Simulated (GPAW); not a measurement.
# Core-hole calculation of the Te K edge in Te on a Se site in CdIn2Se4

What would an atomic-resolution core-loss or X-ray measurement see at and around this defect? System: Te on a Se site in CdIn2Se4.

Method: X-ray absorption from dipole matrix elements to empty bands, plane-wave PAW PBE, in GPAW 26.7.0.

### 1. Starting point

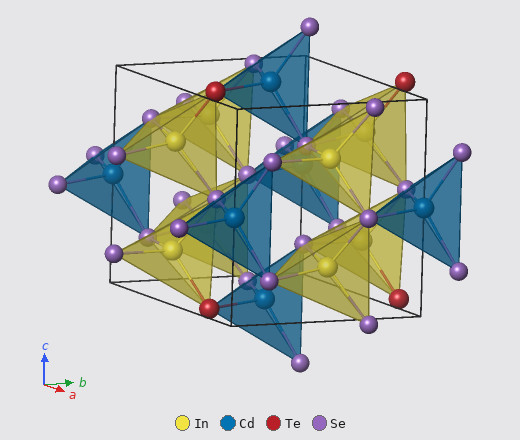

Start, viewed slightly off an axis; indium yellow, cadmium blue, tellurium red, selenium purple. Some periodic images of atoms are drawn too.

The cell holds 14 atoms: 4 In, 2 Cd, 1 Te and 7 Se. Its edges and angles: a = 7.279 Å, b = 7.279 Å, c = 8.258 Å, α = 90.0°, β = 90.0°, γ = 69.1°. It derives from CdIn2Se4. Te on a Se site, neutral, in a 14-site supercell of CdIn2Se4.

Coordinates:

```
In Cd Te Se
1.0
    -2.91964    2.91964    5.99435
     2.91964   -2.91964    5.99435
     5.83927    5.83927    0.00000
In Cd Te Se
4 2 1 7
Direct
  0.00000 0.50000 0.25000
  0.50004 0.00143 0.75100
  0.50095 0.00152 0.24945
  0.00000 0.50000 0.75000
  0.49604 0.49822 0.00229
  0.00000 0.00000 0.50000
  0.65088 0.10738 0.00546
  0.15657 0.60859 0.50000
  0.61742 0.61742 0.27399
  0.11742 0.11742 0.77399
  0.10859 0.65657 0.00000
  0.60859 0.15657 0.50000
  0.11742 0.11742 0.22601
  0.61742 0.61742 0.72601
```

### 2. Relaxation

Bond lengths around the absorber set the edge shape, so the atoms are relaxed before any spectrum.

Contents of relax.py:

```python
import numpy as np
from ase import Atoms
from ase.parallel import parprint, paropen
from gpaw import GPAW, PW, FermiDirac, Mixer, MixerDif, setup_paths
from ase.optimize import BFGS

atoms = Atoms('In4Cd2TeSe7',
    cell=[[-2.91963597, 2.91963597, 5.99435028],
     [2.91963597, -2.91963597, 5.99435028],
     [5.83927194, 5.83927194, 0]],
    scaled_positions=[[0, 0.5, 0.25],
     [0.5000401, 0.0014288, 0.7510029],
     [0.5009458, 0.0015176, 0.2494488],
     [0, 0.5, 0.75],
     [0.4960432, 0.4982155, 0.0022948],
     [0, 0, 0.5],
     [0.6508822, 0.1073764, 0.0054568],
     [0.1565674, 0.6085921, 0.5],
     [0.6174202, 0.6174202, 0.2739877],
     [0.1174202, 0.1174202, 0.7739877],
     [0.1085921, 0.6565674, 0],
     [0.6085921, 0.1565674, 0.5],
     [0.1174202, 0.1174202, 0.2260123],
     [0.6174202, 0.6174202, 0.7260123]],
    pbc=True)
atoms.calc = GPAW(legacy_gpaw=True, mode=PW(400, force_complex_dtype=True), xc='PBE', setups={},
    kpts={'size': (3, 3, 2), 'gamma': True}, occupations=FermiDirac(0.08),
    charge=0, mixer=Mixer(0.1, 5, 50), maxiter=150,
    convergence={'density': 0.0001, 'eigenstates': 1e-6}, txt='relax.txt')
steps = []
opt = BFGS(atoms, logfile='-')
opt.attach(lambda: steps.append([atoms.get_potential_energy(), float(np.linalg.norm(atoms.get_forces(), axis=1).max())]))
done = opt.run(fmax=0.06, steps=35)
out = dict(done=bool(done), steps=steps, frac=atoms.get_scaled_positions().tolist())
import json
with paropen('out.json', 'w') as f:
    json.dump(out, f)
```

The run is started by

```console
$ OMP_NUM_THREADS=1 mpirun -n 4 gpaw python relax.py
```

Numbers of over 12 decimals in the logs are rounded to 6 here.

Output:

```text
Input parameters:
  convergence: {density: 0.0001,
                eigenstates: 1e-06}
  kpts: {gamma: True,
         size: (3, 3, 2)}
  maxiter: 150
  mixer: {backend: pulay,
          beta: 0.1,
          method: separate,
          nmaxold: 5,
          weight: 50}
  mode: {ecut: 400.0,
         force_complex_dtype: True,
         name: pw}
  occupations: {fixmagmom: False,
                name: fermi-dirac,
[...]
Forces in eV/Ang:
[...]
12 Se    0.01426    0.01892   -0.00682
 13 Se    0.01987   -0.00277    0.00624
Step     Time          Energy          fmax
BFGS:    0 02:10:01      -46.835676        2.538073
BFGS:    1 02:10:32      -47.022055        1.866217
BFGS:    2 02:11:08      -47.261581        0.701416
BFGS:    3 02:11:39      -47.292261        0.352027
[...]
BFGS:   10 02:14:12      -47.340678        0.103659
BFGS:   11 02:14:30      -47.341626        0.056639
[key lines of the parts left out:]
Converged after 5 iterations.
Dipole moment: (-1.697843, 0.041922, -28.579670) |e|*Ang
Free energy:    -47.341626
Fermi level: 4.50145
```

Run time: 5.4 min. Hardware: 4 MPI ranks of Arm Neoverse V1, shared host; peak memory 0.29 GiB; 22 min of CPU time.

In 11 steps the energy fell by 504 meV (energies extrapolated to zero smearing) and the largest force to 0.057 eV/Å. Atom 7 (Te; the text counts from 1, the script from 0) is among those that moved most, by 0.24 Å.

### 3. The field without a hole

A plain self-consistent run shows whether there is a gap, which decides the set-up of the core-hole run.

Contents of scf.py:

```python
import numpy as np
from ase import Atoms
from ase.parallel import parprint, paropen
from gpaw import GPAW, PW, FermiDirac, Mixer, MixerDif, setup_paths
from gpaw.test import gen
setup_paths.insert(0, '.')
gen('Te', name='nch1s', xcname='PBE', corehole=(1, 0, 0), write_xml=True)
from gpaw.mpi import world
world.barrier()

atoms = Atoms('In4Cd2TeSe7',
    cell=[[-2.91963597, 2.91963597, 5.99435028],
     [2.91963597, -2.91963597, 5.99435028],
     [5.83927194, 5.83927194, 0]],
    scaled_positions=[[0.9984066, 0.5003029, 0.2511276],
     [0.4967865, 0.9969965, 0.7439638],
     [0.496167, 0.9965989, 0.2584034],
     [0.9983444, 0.5002233, 0.7490055],
     [0.4950526, 0.5112197, 0.0007871],
     [0.9955131, 0.9990287, 0.5001982],
     [0.6851298, 0.1019593, 0.0015149],
     [0.1626355, 0.6069486, 0.5001768],
     [0.6144039, 0.6127381, 0.2819194],
     [0.1137123, 0.1157632, 0.7754863],
     [0.1039158, 0.6626728, 0.9999932],
     [0.6036476, 0.166719, 0.5011171],
     [0.1136143, 0.115682, 0.2248546],
     [0.6141752, 0.6130935, 0.7196775]],
    pbc=True)
atoms.calc = calc = GPAW(legacy_gpaw=True, mode=PW(400, force_complex_dtype=True), xc='PBE', setups={6: 'nch1s'},
    kpts={'size': (2, 2, 2), 'gamma': True}, occupations=FermiDirac(0.05),
    charge=0, mixer=Mixer(0.1, 5, 50), maxiter=150,
    convergence={'density': 0.0001, 'eigenstates': 1e-6}, txt='scf.txt')
energy = atoms.get_potential_energy() + calc.get_reference_energy()
ef = calc.get_fermi_level()
out = dict(energy=energy, fermi=ef, forces=atoms.get_forces().tolist())
parprint(f'all-electron energy {energy:.4f} eV, Fermi level {ef:.4f} eV')
ev = np.array([[calc.get_eigenvalues(k, s) for k in range(len(calc.get_ibz_k_points()))] for s in range(calc.get_number_of_spins())])
out['homo'], out['lumo'], out['counts'] = ev[ev < ef].max(), ev[ev > ef].min(), sorted(set((ev < ef).sum((0, 2)).tolist()))
out['filled'] = (ev[:, 0] < ef).sum(1).tolist()
import json
with paropen('out.json', 'w') as f:
    json.dump(out, f)
```

The run is started by

```console
$ OMP_NUM_THREADS=1 mpirun -n 4 gpaw python scf.py
```

Output:

```text
Input parameters:
  convergence: {density: 0.0001,
                eigenstates: 1e-06}
  kpts: {gamma: True,
         size: (2, 2, 2)}
  maxiter: 150
  mixer: {backend: pulay,
          beta: 0.1,
          method: separate,
          nmaxold: 5,
          weight: 50}
  mode: {ecut: 400.0,
         force_complex_dtype: True,
         name: pw}
  occupations: {fixmagmom: False,
                name: fermi-dirac,
                width: 0.05}
  setups: {6: nch1s}
  xc: PBE

Initialize ...

[... PAW data sets ...]

Reference energy: -1591763.325145  # eV

Spin-paired calculation

[... convergence settings ...]
Symmetries present (total): 1
  [... symmetry matrices ...]

8 k-points: 2 x 2 x 2 Monkhorst-Pack grid + [1/4,1/4,1/4]
8 k-points in the irreducible part of the Brillouin zone
       k-points in crystal coordinates                weights
   0:     0.00000000    0.00000000    0.00000000          1/8
   1:     0.00000000    0.00000000    0.50000000          1/8
   2:     0.00000000    0.50000000    0.00000000          1/8
   3:     0.00000000    0.50000000    0.50000000          1/8
   4:     0.50000000    0.00000000    0.00000000          1/8
   5:     0.50000000    0.00000000    0.50000000          1/8
   6:     0.50000000    0.50000000    0.00000000          1/8
   7:     0.50000000    0.50000000    0.50000000          1/8

Wave functions: Plane wave expansion
  Cutoff energy: 400.000 eV
  Number of coefficients (min, max): 7396, 7470
  Pulay-stress correction: 0.000000 eV/Ang^3 (de/decut=0.000000)
  Using FFTW library
  Wavefunction extrapolation:
    Improved wavefunction reuse through dual PAW basis

Occupation numbers: Fermi-Dirac:
  width: 0.0500  # eV

Eigensolver
   Davidson(niter=2)

Densities:
  Coarse grid: 35*35*40 grid
  Fine grid: 70*70*80 grid
  Total Charge: 0.000000

Density mixing:
  Method: separate
  Backend: pulay
  Linear mixing parameter: 0.1
  old densities: 5
  Width of damping distribution: 1.1
  Damping of long wavelength oscillations: 50

[... Hamiltonian set-up ...]
Number of atoms: 14
Number of atomic orbitals: 86
Number of bands in calculation: 79
Number of valence electrons: 124
Bands to converge: occupied

... initialized

Initializing position-dependent things.

Density initialized from atomic densities
Creating initial wave functions:
  79 bands from LCAO basis set

                    Cd

                      In

             In            In
                        Se
                  In
                Se

                  Se            Se
        Te Cd         Se

                         Se
               Se

Atomic positions and initial magnetic moments

Positions:
   0 In     0.012121    2.920684    8.983790    ( 0.0000,  0.0000,  0.0000)
   1 In     5.804638    2.883776    8.954259    ( 0.0000,  0.0000,  0.0000)
   2 In     2.969967    0.047809    8.948162    ( 0.0000,  0.0000,  0.0000)
   3 In     2.919315    5.827979    8.982940    ( 0.0000,  0.0000,  0.0000)
   4 Cd     0.051798   -0.042606    6.031949    ( 0.0000,  0.0000,  0.0000)
   5 Cd     2.931058    2.910529   11.955982    ( 0.0000,  0.0000,  0.0000)
   6 Te    -1.693800    1.711491    4.718088    ( 0.0000,  0.0000,  0.0000)
[...]
11 Se     1.650487    4.201831    4.617847    ( 0.0000,  0.0000,  0.0000)
  12 Se     1.319024    1.306950    1.374482    ( 0.0000,  0.0000,  0.0000)
  13 Se     4.199234    4.205551    7.356678    ( 0.0000,  0.0000,  0.0000)

Unit cell:
           periodic     x           y           z      points  spacing
  1. axis:    yes   -2.919636    2.919636    5.994350    35     0.1943
  2. axis:    yes    2.919636   -2.919636    5.994350    35     0.1943
  3. axis:    yes    5.839272    5.839272    0.000000    40     0.2064

  Lengths:   7.278790   7.278790   8.257978
  Angles:   90.000000  90.000000  69.119183

Effective grid spacing dv^(1/3) = 0.2028

iter:   1   -49.140252
iter:   2   -48.271001   -1.95  -1.16
iter:   3   -47.225109   -1.63  -1.24
iter:   4   -47.208466   -2.86  -1.56
iter:   5   -47.202867c  -2.88  -1.79
iter:   6   -47.182976c  -3.52  -2.31
iter:   7   -47.182474c  -4.11  -2.57
iter:   8   -47.181136c  -4.87  -2.93
iter:   9   -47.180828c  -5.21  -3.15
iter:  10   -47.180842c  -6.47c -3.33
iter:  11   -47.180859c  -6.78c -3.45
iter:  12   -47.180879c  -6.64c -3.56
iter:  13   -47.180892c  -6.86c -3.77
iter:  14   -47.180893c  -7.19c -3.85
iter:  15   -47.180895c  -7.98c -4.01c

Converged after 15 iterations.

Dipole moment: (-1.698510, 0.042755, -28.546569) |e|*Ang

Energy contributions relative to reference atoms: (reference = -1591763.325145)

Kinetic:       +151.867098
Potential:     -142.267906
External:        +0.000000
XC:             -57.997947
Entropy (-ST):   -0.001120
Local:           +1.218420
SIC:             +0.000000
--------------------------
Free energy:    -47.181454
Extrapolated:   -47.180895

Showing only first 2 kpts
 Kpt  Band  Eigenvalues  Occupancy
  0    60      4.02440    1.99983
  0    61      4.19131    1.99515
  0    62      4.73931    0.01421
  0    63      5.58300    0.00000

  1    60      3.80769    2.00000
  1    61      4.22320    1.99085
  1    62      6.10260    0.00000
  1    63      6.11327    0.00000

Fermi level: 4.49231

Gap: 0.516 eV
Transition (v -> c):
  (s=0, k=1, n=61, [0.00, 0.00, 0.50]) -> (s=0, k=0, n=62, [0.00, 0.00, 0.00])
Direct/indirect transitions are different
Direct gap: 0.548 eV
Transition at: (s=0, k=0, n=61, [0.00, 0.00, 0.00])

Forces in eV/Ang:
  0 In    0.00603    0.00326   -0.00163
  1 In   -0.01591   -0.00900    0.01433
  2 In    0.01590    0.02113    0.03583
  3 In   -0.00161   -0.00218   -0.00688
  4 Cd   -0.00631    0.00380    0.01063
  5 Cd    0.02090   -0.01784   -0.02554
  6 Te    0.00503   -0.01743    0.04400
[...]
11 Se   -0.01512    0.00050   -0.05551
 12 Se    0.04304    0.05121    0.01398
 13 Se    0.02973    0.00567    0.01580
Scalar-relativistic atomic PBE calculation for Te (Tellurium, Z=52)
Core hole in 1s state (1s occupation: 2.0)
750 radial gridpoints.
|------------------------------------------------|
|------------------------------------------------|
[... the atom generator's iteration count ...]

Energy contributions:
-------------------------
Kinetic:    +7108.250787
XC:          -175.472212
Potential: -13723.711045
-------------------------
Total:      -6790.932470

state      eigenvalue         ekin         rmax
-----------------------------------------------
1s^2.0 : -1160.814298  1480.750456        0.018
2s^2.0 :  -178.080016   309.379001        0.101
2p^6.0 :  -160.017845   291.944121        0.081
3s^2.0 :   -35.440441    89.454795        0.293
3p^6.0 :   -29.546334    82.849566        0.286
3d^10.0:   -20.582915    75.521181        0.238
4s^2.0 :    -6.034797    24.833656        0.701
4p^6.0 :    -4.205216    21.277200        0.738
4d^10.0:    -1.530975    15.102676        0.811
5s^2.0 :    -0.554494     3.827682        1.795
5p^4.0 :    -0.218855     2.273928        2.171
-----------------------------------------------
(units: Bohr and Hartree)

Generating PAW setup
Kinetic energy of the core from tauc = 7310.467156876666
Cutoffs:
rc(s)=2.230
rc(p)=2.260
rc(d)=2.340
rc(vbar)=2.160
rc(comp)=2.160
rc(nct)=2.340

Kinetic energy of the core states: 7091.499712
Charge: 0.0
Core electrons: 46.0
Valence electrons: 6.0
Pseudo-core charge: 1.877763
Shape function alpha=2.143
Pseudo-electron charge 8.550409
state    eigenvalue         norm
--------------------------------
5s(2) :    -0.554494     1.250797
*s    :     0.445506
5p(4) :    -0.218855     1.042763
*p    :     0.781145
*d    :     0.000000
--------------------------------

Diagonalizing with gridspacing h=0.050

state   all-electron     PAW
-------------------------------
5s:      -0.554494    -0.557554
5p:      -0.218855    -0.220050
*d:                    0.032254
*f:                    0.070321
-------------------------------
all-electron energy -1591810.5060 eV, Fermi level 4.4923 eV
```

Elapsed: 45 s, on 4 MPI ranks; peak memory 0.32 GiB; 3 min of CPU time.

The mesh shows a gap of 0.52 eV. The excited electron is kept all the same, which keeps the cell neutral.

### 4. Reference energy of the cell

The photon energy needs a difference of total energies, so the cell and mesh of the coming hole run are first run without a hole.

Changes to scf.py since step 3:

```diff
@@ -30,3 +30,3 @@
 atoms.calc = calc = GPAW(legacy_gpaw=True, mode=PW(400, force_complex_dtype=True), xc='PBE', setups={6: 'nch1s'},
-    kpts={'size': (2, 2, 2), 'gamma': True}, occupations=FermiDirac(0.05),
+    kpts={'size': (2, 2, 2), 'gamma': True}, occupations=FermiDirac(0.02),
     charge=0, mixer=Mixer(0.1, 5, 50), maxiter=150,
```

Output:

```text
Input parameters:
  convergence: {density: 0.0001,
                eigenstates: 1e-06}
  kpts: {gamma: True,
         size: (2, 2, 2)}
  maxiter: 150
  mixer: {backend: pulay,
          beta: 0.1,
          method: separate,
          nmaxold: 5,
          weight: 50}
  mode: {ecut: 400.0,
         force_complex_dtype: True,
         name: pw}
  occupations: {fixmagmom: False,
                name: fermi-dirac,
[...]
5s(2) :    -0.554494     1.250797
*s    :     0.445506
5p(4) :    -0.218855     1.042763
*p    :     0.781145
*d    :     0.000000
--------------------------------

Diagonalizing with gridspacing h=0.050

state   all-electron     PAW
-------------------------------
5s:      -0.554494    -0.557554
5p:      -0.218855    -0.220050
*d:                    0.032254
*f:                    0.070321
-------------------------------
all-electron energy -1591810.5064 eV, Fermi level 4.4835 eV
[key lines of the parts left out:]
Converged after 15 iterations.
Dipole moment: (-1.698171, 0.042435, -28.546380) |e|*Ang
Free energy:    -47.181275
Fermi level: 4.48354
```

It took 45 s on 4 MPI ranks; peak memory 0.32 GiB; 3 min of CPU time.

Reference energy: -1591810.506 eV with the cores included.

[end of part 1 of 3]

[Banner, clock and machine lines of the logs are left out without a mark of their own.]

[Logs are printed without paths, hosts, clocks, repeated set-up lines and the standing remarks that a program may print on its own settings, such as how far it seeks lower states.]

[Hosts, paths, dates, database ids (printed as entryN), source tags and the programs' standing remarks are cut or masked in the printed files.]

[Lists of maxima count a maximum above −3 eV only where it reaches 4 % of the highest in the window and stands out from its surroundings by 2 % of it (1.5 % where it reaches 55 %); shoulders and weaker maxima are passed over, and of the rest the first, up to two pre-edge ones and the few strongest are named.]
